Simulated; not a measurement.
**Mo16Te32H: single-point calculation (part 1 of 2)**

System: Mo16Te32H (defect cell, 49 atoms in the cell).
Method: DFT PBE, scalar-relativistic, plane waves, PAW, spin-polarised.

The structure derives from a Materials Project entry.

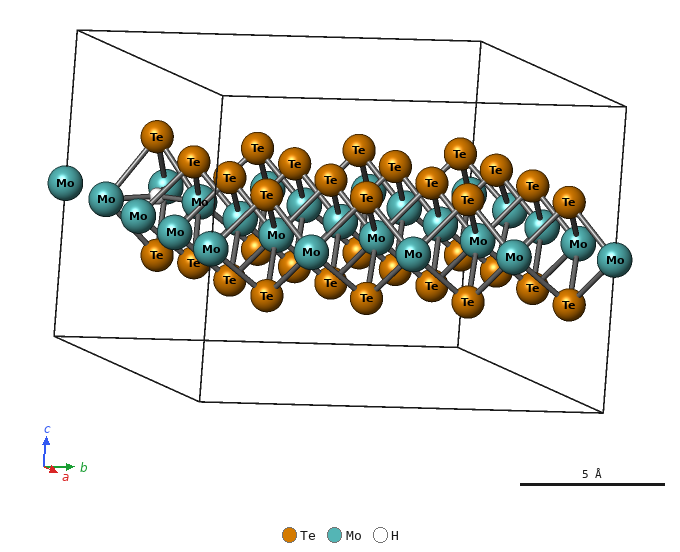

The structure (ball-and-stick view of the cell of the calculation, with the vacuum cut short, seen slightly off an axis). An atom can appear more than once, as a periodic image.

Input
```yaml
crystal:
  lattice:
    - [7.120464, 12.333008, 0.0]
    - [14.24093, 0.0, 0.0]
    - [1.780116, 3.083252, -17.524058]
  atoms:
    - { symbol: Te, position: [0.8919350458, 0.4148349563, 0.1016394334] }
    - { symbol: Te, position: [0.1423845062, 0.4148354688, 0.1016929663] }
    - { symbol: Te, position: [0.1371678387, 0.1665065251, 0.1195534546], spin: 0.2 }
    - { symbol: Te, position: [0.3894164617, 0.9173274416, 0.1016692434] }
    - { symbol: Te, position: [0.6406840372, 0.9167569466, 0.1032618353] }
    - { symbol: Te, position: [0.8910738549, 0.9167999098, 0.1033086258] }
    - { symbol: Te, position: [0.1423984801, 0.9173075697, 0.1017206336] }
    - { symbol: Te, position: [0.6410445335, 0.666800086, 0.103240577] }
    - { symbol: Te, position: [0.8910561885, 0.6663910244, 0.103315928] }
    - { symbol: Te, position: [0.1405580068, 0.6668798742, 0.1031907956] }
    - { symbol: Te, position: [0.3908737143, 0.416970199, 0.1036777752] }
    - { symbol: Te, position: [0.6403685354, 0.4168835061, 0.103629171] }
    - { symbol: Te, position: [0.3893673474, 0.1679198308, 0.1016601941] }
    - { symbol: Te, position: [0.6410678789, 0.1663936477, 0.1032347273] }
    - { symbol: Te, position: [0.8919205689, 0.1678071649, 0.1015987658] }
    - { symbol: Te, position: [0.3908390555, 0.6664388403, 0.1036837661] }
    - { symbol: Te, position: [0.6922117825, 0.4169024347, 0.8961922405] }
    - { symbol: Te, position: [0.9428639452, 0.4146966109, 0.8983187331] }
    - { symbol: Te, position: [0.9428712246, 0.1678791961, 0.8983201956] }
    - { symbol: Te, position: [0.1933165123, 0.9173813048, 0.8981918469] }
    - { symbol: Te, position: [0.4402650496, 0.9173478502, 0.8983048458] }
    - { symbol: Te, position: [0.6922725419, 0.916787427, 0.8966360803] }
    - { symbol: Te, position: [0.9427637047, 0.9168045952, 0.8965381299] }
    - { symbol: Te, position: [0.4427183271, 0.6664656573, 0.8961680375] }
    - { symbol: Te, position: [0.692664266, 0.6668455076, 0.8966301439] }
    - { symbol: Te, position: [0.9427624361, 0.666345407, 0.8965600056] }
    - { symbol: Te, position: [0.1931981285, 0.4148989741, 0.8982617156] }
    - { symbol: Te, position: [0.4426970619, 0.4169268436, 0.8962124986] }
    - { symbol: Te, position: [0.196575161, 0.1664726859, 0.8803933616], spin: 0.2 }
    - { symbol: Te, position: [0.4403294277, 0.1678419669, 0.8983070768] }
    - { symbol: Te, position: [0.6926231923, 0.1664019956, 0.8966287747] }
    - { symbol: Te, position: [0.1922204076, 0.6668056624, 0.8966709007] }
    - { symbol: Mo, position: [0.4999023835, 0.5001665396, -8.12401e-05] }
    - { symbol: Mo, position: [0.7476871835, 0.5004940292, -7.34462e-05] }
    - { symbol: Mo, position: [0.7476760016, 0.251902704, -9.53922e-05] }
    - { symbol: Mo, position: [-0.0002553475, -0.0005490713, -6.16455e-05] }
    - { symbol: Mo, position: [0.2437797927, 0.0124284917, -3.58187e-05], spin: 0.2 }
    - { symbol: Mo, position: [0.5008698888, -0.000409931, -1.07074e-05] }
    - { symbol: Mo, position: [0.7503285517, -0.0004360177, -7.11311e-05] }
    - { symbol: Mo, position: [0.251875392, 0.7479395383, -8.18618e-05] }
    - { symbol: Mo, position: [0.5003842887, 0.7478363493, -4.80627e-05] }
    - { symbol: Mo, position: [0.750297094, 0.7501459478, -6.15277e-05] }
    - { symbol: Mo, position: [-0.0004041212, 0.5008603555, -3.02765e-05] }
    - { symbol: Mo, position: [0.2518583522, 0.500349668, -3.77558e-05] }
    - { symbol: Mo, position: [0.0129152266, 0.2435472088, 5.96736e-05], spin: 0.2 }
    - { symbol: Mo, position: [0.2437720388, 0.243705512, -0.0001577714], spin: 0.2 }
    - { symbol: Mo, position: [0.5004237515, 0.2518949778, -2.98888e-05] }
    - { symbol: Mo, position: [-0.0004533813, 0.7503024826, -7.90135e-05] }
    - { symbol: H, position: [0.1664770864, 0.1668645726, -0.0001750158], spin: 0.2 }
magnetization:
  spin_polarized: true
basis:
  ecutwfc: 420
  fft_grid_basis: typed
kpoints:
  mp_grid: { grid: [1, 1, 1] }
hamiltonian:
  xc: pbe
  pseudopotentials: { kind: paw }
scf:
  occupations: { method: gaussian, width: 0.05 }
output:
  forces: true
  stress: false
  eigenvalues: true
  bader: true
  write_density: true
  volumetric_format: npy
  populations: true
```

Hardware: 8 threads of Intel Xeon @ 2.50GHz (Skylake/Cascade Lake), 189 GiB of memory available, shared host.

Command:
```bash
dft run input.yaml --threads 8 --pin off --max-ram 16384MiB --backend cpu --events-out ev --progress --plain --runs-dir out
```

What the program printed
```
Engine: dft, x86_64-unknown-linux-gnu
Pseudopotentials: kind: paw
Pseudopotential: Te, paw, valence charge 16, recommended cutoff 420 eV (normal), Te.paw
Pseudopotential: Mo, paw, valence charge 14, recommended cutoff 420 eV (normal), Mo.paw
Pseudopotential: H, paw, valence charge 1, recommended cutoff 420 eV (normal), H.paw
Functional definition: PBE
  parameter kappa = 0.804
  parameter beta = 0.06672455060314922
  exchange = pbe_x(kappa = kappa, mu = beta*pi^2/3)
  correlation = pbe_c(beta = beta)
Crystal: 49 atoms, lattice volume = 3077.812 Å³
Basis set: ecut = 420 eV, 60145 PW (Γ), exchange–correlation on 192×192×240 points (8 copies of the dense FFT grid, shifted against one another)
Bands: 443, of which v1, the nominal top of the filled ones, is band 369 counted from 1 (368 counted from 0)
Symmetry: 1 space group operations
Space group: P1 (ITA 1), of the structure as read, at distance tolerance 1.5e-4 Å
Magnetic group: BNS 1.1 (UNI 1), of the structure as read, at distance tolerance 1.5e-4 Å
k-points: 1
Non-local potential: Te, projectors of the file, l = 0: 2, l = 1: 2, l = 2: 2, l = 3: 2
Non-local potential: Mo, projectors of the file, l = 0: 3, l = 1: 2, l = 2: 2, l = 3: 1
Non-local potential: H, projectors of the file, l = 0: 2, l = 1: 1
PAW form: soft (Blöchl's): semilocal exchange-correlation on the pseudo side does not see the compensation charge
PAW one-centre angular grid: Te, 590 points (default); XC on 64 Gauss nodes
PAW one-centre angular grid: Mo, 590 points (default); XC on 64 Gauss nodes
PAW one-centre angular grid: H, 110 points (default); XC on 64 Gauss nodes
Initial density: superposition of atomic densities (neutral atoms: chi_scale 0, normalization atom)
Starting moments: Σ|m| = 1.2 μB on 6 of 49 sites
Initial wavefunctions: pseudopotential atomic-orbital guess
Functional: x = pbe(κ = 0.804, μ = 0.2195149727645171), c = pbe(β = 0.06672455060314922)
SCF iter   1: F=—  HF=-302693.997497 eV  |F-HF|=—  |Δ(HF+E_count)|=         —  Δρ=1.57e-2 (↑1.57e-2 ↓1.57e-2)  dr2=4.28e1  dr2_m=3.68e-2  M=0.507 μB ∫|m|=0.549 μB  β_m=0.30  ethr=3.10e-3  ⟨swp⟩=8.0  Hψ=3717  notcnv=0  defer=11
Mixer restart at iter 1: flushing history
preconditioner: auto → Resta (q_TF=auto, 2.150 Å⁻¹)  ε∞=3.4  [insulator: Δε(μ)=0.048 eV  Ē_g=7.355 eV  σ=0.050 eV  W_gap=0.51  n_scr=500 (ndim 8)  ℏωp=11.4 eV  f_vac=0.571  D(μ)=17.84/eV (n_scr^D=52)  ε∞_Penn≈3.4  vacuum switching on, ρ_ref=3.9e-3 e/Å³]
spin=Collinear: Resta preconditioning applied to the charge; magnetization (m = ρ↑ − ρ↓) channel mixes plain (no charge-response kernel on spin).
SCF iter   2: F=—  HF=-302685.840065 eV  |F-HF|=—  |Δ(HF+E_count)|=    8.16e0  Δρ=7.56e-3 (↑7.56e-3 ↓7.40e-3)  dr2=1.51e1  dr2_m=1.99e-2  M=0.473 μB ∫|m|=0.517 μB  β_m=0.36  ethr=3.10e-3  ⟨swp⟩=3.0  Hψ=1289  notcnv=0  defer=122
preconditioner: auto → LDOS  [metal: Δε(μ)=0.045 eV  Ē_g=7.104 eV  σ=0.050 eV  W_gap=0.47  n_scr=500 (ndim 8)  ℏωp=11.4 eV  f_vac=0.572  D(μ)=18.47/eV (n_scr^D=64)]
spin=Collinear: LDOS preconditioning applied to the charge; magnetization (m = ρ↑ − ρ↓) channel mixes plain (no charge-response kernel on spin).
SCF iter   3: F=—  HF=-302683.082591 eV  |F-HF|=—  |Δ(HF+E_count)|=    2.76e0  Δρ=5.06e-3 (↑5.01e-3 ↓5.06e-3)  dr2=4.31e0  dr2_m=1.02e-2  M=0.440 μB ∫|m|=0.487 μB  β_m=0.44  ethr=2.06e-3  ⟨swp⟩=2.0  Hψ=1128  notcnv=0  defer=124
SCF iter   4: F=—  HF=-302683.759524 eV  |F-HF|=—  |Δ(HF+E_count)|=   6.77e-1  Δρ=6.51e-3 (↑6.45e-3 ↓6.51e-3)  dr2=1.95e1  dr2_m=2.88e-3  M=0.400 μB ∫|m|=0.486 μB  β_m=0.31  ethr=5.85e-4  ⟨swp⟩=3.5  Hψ=1678  notcnv=0  defer=124  recentre
SCF iter   5: F=—  HF=-302682.388423 eV  |F-HF|=—  |Δ(HF+E_count)|=    1.37e0  Δρ=2.12e-3 (↑2.01e-3 ↓2.12e-3)  dr2=5.87e-1  dr2_m=2.34e-3  M=0.395 μB ∫|m|=0.451 μB  β_m=0.40  ethr=5.85e-4  ⟨swp⟩=3.0  Hψ=1234  notcnv=0  defer=108
SCF iter   6: F=—  HF=-302682.357184 eV  |F-HF|=—  |Δ(HF+E_count)|=   3.12e-2  Δρ=1.28e-3 (↑1.20e-3 ↓1.28e-3)  dr2=3.09e-1  dr2_m=3.53e-4  M=0.366 μB ∫|m|=0.436 μB  β_m=0.39  ethr=7.96e-5  ⟨swp⟩=2.0  Hψ=1144  notcnv=0  defer=108
SCF iter   7: F=—  HF=-302682.345384 eV  |F-HF|=—  |Δ(HF+E_count)|=   1.18e-2  Δρ=9.84e-4 (↑9.12e-4 ↓9.84e-4)  dr2=1.53e-1  dr2_m=1.51e-4  M=0.358 μB ∫|m|=0.432 μB  β_m=0.43  ethr=4.19e-5  ⟨swp⟩=2.0  Hψ=1114  notcnv=0  defer=108
SCF iter   8: F=—  HF=-302682.341845 eV  |F-HF|=—  |Δ(HF+E_count)|=   3.54e-3  Δρ=7.49e-4 (↑7.21e-4 ↓7.49e-4)  dr2=8.04e-2  dr2_m=3.18e-5  M=0.346 μB ∫|m|=0.427 μB  β_m=0.47  ethr=2.08e-5  ⟨swp⟩=2.0  Hψ=1161  notcnv=0  defer=108
SCF iter   9: F=—  HF=-302682.352922 eV  |F-HF|=—  |Δ(HF+E_count)|=   1.11e-2  Δρ=8.99e-4 (↑8.99e-4 ↓8.96e-4)  dr2=2.65e-1  dr2_m=4.57e-6  M=0.334 μB ∫|m|=0.422 μB  β_m=0.32  ethr=1.09e-5  ⟨swp⟩=2.0  Hψ=1310  notcnv=0  defer=108  recentre
SCF iter  10: F=—  HF=-302682.336239 eV  |F-HF|=—  |Δ(HF+E_count)|=   1.67e-2  Δρ=5.18e-4 (↑5.18e-4 ↓5.03e-4)  dr2=4.38e-2  dr2_m=7.93e-6  M=0.330 μB ∫|m|=0.420 μB  β_m=0.32  ethr=1.09e-5  ⟨swp⟩=2.0  Hψ=1235  notcnv=0  defer=108
SCF iter  11: F=—  HF=-302682.330930 eV  |F-HF|=—  |Δ(HF+E_count)|=   5.31e-3  Δρ=3.30e-4 (↑3.30e-4 ↓2.95e-4)  dr2=1.37e-2  dr2_m=2.33e-5  M=0.319 μB ∫|m|=0.414 μB  β_m=0.43  ethr=5.94e-6  ⟨swp⟩=2.0  Hψ=1174  notcnv=0  defer=108
SCF iter  12: F=—  HF=-302682.330082 eV  |F-HF|=—  |Δ(HF+E_count)|=   8.49e-4  Δρ=1.88e-4 (↑1.88e-4 ↓1.69e-4)  dr2=7.33e-3  dr2_m=9.67e-6  M=0.312 μB ∫|m|=0.404 μB  β_m=0.42  ethr=1.86e-6  ⟨swp⟩=2.0  Hψ=1174  notcnv=0  defer=108
SCF iter  13: F=—  HF=-302682.330776 eV  |F-HF|=—  |Δ(HF+E_count)|=   6.94e-4  Δρ=2.08e-4 (↑2.08e-4 ↓2.03e-4)  dr2=1.57e-2  dr2_m=4.65e-6  M=0.309 μB ∫|m|=0.399 μB  β_m=0.31  ethr=9.94e-7  ⟨swp⟩=2.0  Hψ=1322  notcnv=0  defer=108
SCF iter  14: F=—  HF=-302682.329837 eV  |F-HF|=—  |Δ(HF+E_count)|=   9.39e-4  Δρ=9.27e-5 (↑9.27e-5 ↓8.78e-5)  dr2=1.80e-3  dr2_m=2.95e-6  M=0.307 μB ∫|m|=0.397 μB  β_m=0.34  ethr=9.94e-7  ⟨swp⟩=2.0  Hψ=1044  notcnv=0  defer=108
SCF iter  15: F=—  HF=-302682.329836 eV  |F-HF|=—  |Δ(HF+E_count)|=   6.57e-7  Δρ=6.91e-5 (↑6.91e-5 ↓6.87e-5)  dr2=1.18e-3  dr2_m=1.57e-6  M=0.304 μB ∫|m|=0.391 μB  β_m=0.34  ethr=2.44e-7  ⟨swp⟩=2.0  Hψ=1112  notcnv=0  defer=108
SCF iter  16: F=—  HF=-302682.329803 eV  |F-HF|=—  |Δ(HF+E_count)|=   3.29e-5  Δρ=5.71e-5 (↑5.25e-5 ↓5.71e-5)  dr2=1.00e-3  dr2_m=1.37e-6  M=0.302 μB ∫|m|=0.387 μB  β_m=0.29  ethr=1.61e-7  ⟨swp⟩=2.0  Hψ=1104  notcnv=0  defer=108
SCF iter  17: F=—  HF=-302682.329749 eV  |F-HF|=—  |Δ(HF+E_count)|=   5.44e-5  Δρ=2.99e-5 (↑2.86e-5 ↓2.99e-5)  dr2=2.29e-4  dr2_m=1.17e-6  M=0.298 μB ∫|m|=0.382 μB  β_m=0.31  ethr=1.36e-7  ⟨swp⟩=2.0  Hψ=1000  notcnv=0  defer=108
SCF iter  18: F=—  HF=-302682.329748 eV  |F-HF|=—  |Δ(HF+E_count)|=   8.72e-7  Δρ=2.58e-5 (↑2.48e-5 ↓2.58e-5)  dr2=1.47e-4  dr2_m=1.02e-6  M=0.296 μB ∫|m|=0.379 μB  β_m=0.33  ethr=3.11e-8  ⟨swp⟩=2.0  Hψ=1126  notcnv=0  defer=108
SCF iter  19: F=—  HF=-302682.329782 eV  |F-HF|=—  |Δ(HF+E_count)|=   3.42e-5  Δρ=2.37e-5 (↑2.37e-5 ↓2.35e-5)  dr2=1.80e-4  dr2_m=7.20e-7  M=0.293 μB ∫|m|=0.374 μB  β_m=0.26  ethr=1.99e-8  ⟨swp⟩=2.0  Hψ=1140  notcnv=0  defer=108
SCF iter  20: F=—  HF=-302682.329778 eV  |F-HF|=—  |Δ(HF+E_count)|=   3.82e-6  Δρ=1.64e-5 (↑1.64e-5 ↓1.59e-5)  dr2=4.52e-5  dr2_m=6.41e-7  M=0.292 μB ∫|m|=0.373 μB  β_m=0.27  ethr=1.99e-8  ⟨swp⟩=2.0  Hψ=981  notcnv=0  defer=108
SCF iter  21: F=—  HF=-302682.329782 eV  |F-HF|=—  |Δ(HF+E_count)|=   4.19e-6  Δρ=1.05e-5 (↑1.05e-5 ↓1.02e-5)  dr2=1.13e-5  dr2_m=5.44e-7  M=0.289 μB ∫|m|=0.369 μB  β_m=0.45  ethr=6.13e-9  ⟨swp⟩=2.0  Hψ=1063  notcnv=0  defer=108
SCF iter  22: F=—  HF=-302682.329794 eV  |F-HF|=—  |Δ(HF+E_count)|=   1.17e-5  Δρ=1.30e-5 (↑1.29e-5 ↓1.30e-5)  dr2=6.19e-5  dr2_m=4.83e-7  M=0.284 μB ∫|m|=0.362 μB  β_m=0.30  ethr=1.54e-9  ⟨swp⟩=2.0  Hψ=1630  notcnv=0  defer=108  recentre
SCF iter  23: F=—  HF=-302682.329790 eV  |F-HF|=—  |Δ(HF+E_count)|=   4.59e-6  Δρ=6.43e-6 (↑6.00e-6 ↓6.43e-6)  dr2=5.64e-6  dr2_m=4.74e-7  M=0.284 μB ∫|m|=0.362 μB  β_m=0.27  ethr=1.54e-9  ⟨swp⟩=2.0  Hψ=1642  notcnv=0  defer=108
SCF iter  24: F=—  HF=-302682.329792 eV  |F-HF|=—  |Δ(HF+E_count)|=   2.44e-6  Δρ=4.83e-6 (↑3.89e-6 ↓4.83e-6)  dr2=8.38e-7  dr2_m=4.43e-7  M=0.281 μB ∫|m|=0.358 μB  β_m=0.34  ethr=7.65e-10  ⟨swp⟩=2.0  Hψ=1143  notcnv=0  defer=108
SCF iter  25: F=—  HF=-302682.329793 eV  |F-HF|=—  |Δ(HF+E_count)|=   1.37e-6  Δρ=4.49e-6 (↑4.49e-6 ↓3.90e-6)  dr2=1.26e-6  dr2_m=4.14e-7  M=0.278 μB ∫|m|=0.354 μB  β_m=0.37  ethr=1.14e-10  ⟨swp⟩=3.0  Hψ=1317  notcnv=0  defer=108
SCF iter  26: F=—  HF=-302682.329794 eV  |F-HF|=—  |Δ(HF+E_count)|=   6.44e-7  Δρ=4.12e-6 (↑3.78e-6 ↓4.12e-6)  dr2=6.37e-7  dr2_m=3.85e-7  M=0.275 μB ∫|m|=0.350 μB  β_m=0.47  ethr=1.14e-10  ⟨swp⟩=2.0  Hψ=1225  notcnv=0  defer=108
SCF iter  27: F=—  HF=-302682.329795 eV  |F-HF|=—  |Δ(HF+E_count)|=   5.99e-7  Δρ=3.97e-6 (↑3.97e-6 ↓3.85e-6)  dr2=1.09e-6  dr2_m=3.64e-7  M=0.272 μB ∫|m|=0.347 μB  β_m=0.64  ethr=8.65e-11  ⟨swp⟩=2.0  Hψ=1193  notcnv=0  defer=108
SCF iter  28: F=—  HF=-302682.329796 eV  |F-HF|=—  |Δ(HF+E_count)|=   1.20e-6  Δρ=4.65e-6 (↑4.65e-6 ↓4.05e-6)  dr2=3.33e-6  dr2_m=3.21e-7  M=0.268 μB ∫|m|=0.341 μB  β_m=0.59  ethr=8.65e-11  ⟨swp⟩=3.0  Hψ=1615  notcnv=0  defer=108  recentre
SCF iter  29: F=—  HF=-302682.329797 eV  |F-HF|=—  |Δ(HF+E_count)|=   7.89e-7  Δρ=6.02e-6 (↑6.02e-6 ↓5.94e-6)  dr2=1.05e-5  dr2_m=3.10e-7  M=0.266 μB ∫|m|=0.339 μB  β_m=0.40  ethr=8.65e-11  ⟨swp⟩=3.0  Hψ=1660  notcnv=0  defer=108
SCF iter  30: F=—  HF=-302682.329801 eV  |F-HF|=—  |Δ(HF+E_count)|=   4.72e-6  Δρ=3.92e-6 (↑3.83e-6 ↓3.92e-6)  dr2=2.83e-6  dr2_m=1.03e-7  M=0.226 μB ∫|m|=0.287 μB  β_m=0.40  ethr=8.65e-11  ⟨swp⟩=4.0  Hψ=2586  notcnv=0  defer=108
SCF iter  31: F=—  HF=-302682.329803 eV  |F-HF|=—  |Δ(HF+E_count)|=   1.25e-6  Δρ=3.45e-6 (↑3.34e-6 ↓3.45e-6)  dr2=2.58e-6  dr2_m=6.81e-8  M=0.213 μB ∫|m|=0.271 μB  β_m=0.37  ethr=8.65e-11  ⟨swp⟩=3.0  Hψ=1912  notcnv=0  defer=108
SCF iter  32: F=—  HF=-302682.329803 eV  |F-HF|=—  |Δ(HF+E_count)|=   7.15e-7  Δρ=2.65e-6 (↑2.62e-6 ↓2.65e-6)  dr2=1.07e-6  dr2_m=4.89e-8  M=0.204 μB ∫|m|=0.259 μB  β_m=0.41  ethr=8.65e-11  ⟨swp⟩=3.0  Hψ=1859  notcnv=0  defer=108
SCF iter  33: F=—  HF=-302682.329805 eV  |F-HF|=—  |Δ(HF+E_count)|=   1.16e-6  Δρ=2.03e-6 (↑2.03e-6 ↓1.95e-6)  dr2=5.26e-7  dr2_m=2.48e-8  M=0.189 μB ∫|m|=0.239 μB  ethr=8.65e-11  ⟨swp⟩=14.0  Hψ=4985  notcnv=0
Mixer restart at iter 33: flushing history
iteration 33: the SCF's residuals had fallen too slowly under its mixing. It goes on by minimising its free energy, and can end on another state than longer mixing would; under `scf.algorithm: density_mixing` no SCF does so, but by `scf.convergence.dm_fallback`
SCF iter  34: F=—  HF=-302682.329805 eV  |F-HF|=—  |Δ(HF+E_count)|=   8.54e-7  Δρ=9.63e-7 (↑8.55e-7 ↓9.63e-7)  dr2=1.53e-7  dr2_m=1.15e-8  M=0.182 μB ∫|m|=0.230 μB  ethr=7.14e-11  ⟨swp⟩=4.5  Hψ=4681  notcnv=0
SCF iter  35: F=—  HF=-302682.329806 eV  |F-HF|=—  |Δ(HF+E_count)|=   5.30e-7  Δρ=8.25e-7 (↑7.68e-7 ↓8.25e-7)  dr2=1.63e-7  dr2_m=6.69e-9  M=0.168 μB ∫|m|=0.213 μB  ethr=2.08e-11  ⟨swp⟩=2.0  Hψ=3400  notcnv=0
SCF iter  36: F=-302682.329806 eV  HF=-302682.329806 eV  |F-HF|=2.51e-8  |Δ(HF+E_count)|=   5.73e-7  Δρ=3.64e-7 (↑3.64e-7 ↓3.61e-7)  dr2=2.81e-8  dr2_m=6.04e-10  M=0.135 μB ∫|m|=0.171 μB  ethr=1.36e-11  ⟨swp⟩=4.0  Hψ=3642  notcnv=0
SCF iter  37: F=-302682.329806 eV  HF=-302682.329806 eV  |F-HF|=2.37e-8  |Δ(HF+E_count)|=    0.00e0  Δρ=3.64e-7 (↑3.64e-7 ↓3.61e-7)  dr2=2.81e-8  dr2_m=6.04e-10  M=0.135 μB ∫|m|=0.171 μB  ethr=3.81e-12  ⟨swp⟩=2.0  Hψ=2810  notcnv=0
SCF 1 converged in 37 iterations: F = -302682.329806 eV  dr2 = 2.81e-8
  greatest PAW one-centre occupation: 0.998 electrons in one spin orbital (limit 2), on the Mo atom at site 34 (counted from 0), in its partial waves of l = 0
```

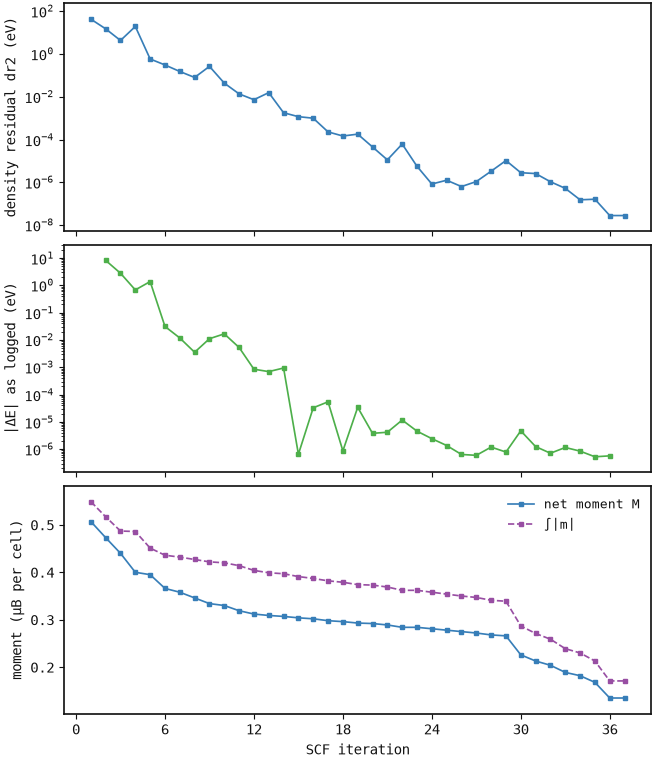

Convergence of the self-consistent field: density residual dr2, size of the energy change and magnetic moment against the SCF iteration. The residual falls unevenly and jumps up by a factor of two or more 6 times on the way down. The net moment goes from 0.5 to 0.1 μB per cell.

```
SCF converged after 37 iterations
Stability not told: the SCF's own minimisation came to no verdict on its close, and a probe of this close did not settle it; the lowest value that the minimisation read is 9.9e-3 (residual 3.5e-2): no lower mode is shown, and none is ruled out
Magnetization: 0.1353 μB (368.5676 up, 368.4324 down)
Absolute magnetization: 0.1724 μB (∫|ρ↑−ρ↓|, with the PAW one-centre terms)
Spin contamination: 0.0001 ħ² per cell (⟨S²⟩ above its minimum at these occupations)
```

Run time: the run behind this (49 atoms in its input) took 23 min on 8 threads of Intel Xeon at 2.5 GHz (Skylake/Cascade Lake). The machine was shared, and the program was a development build.
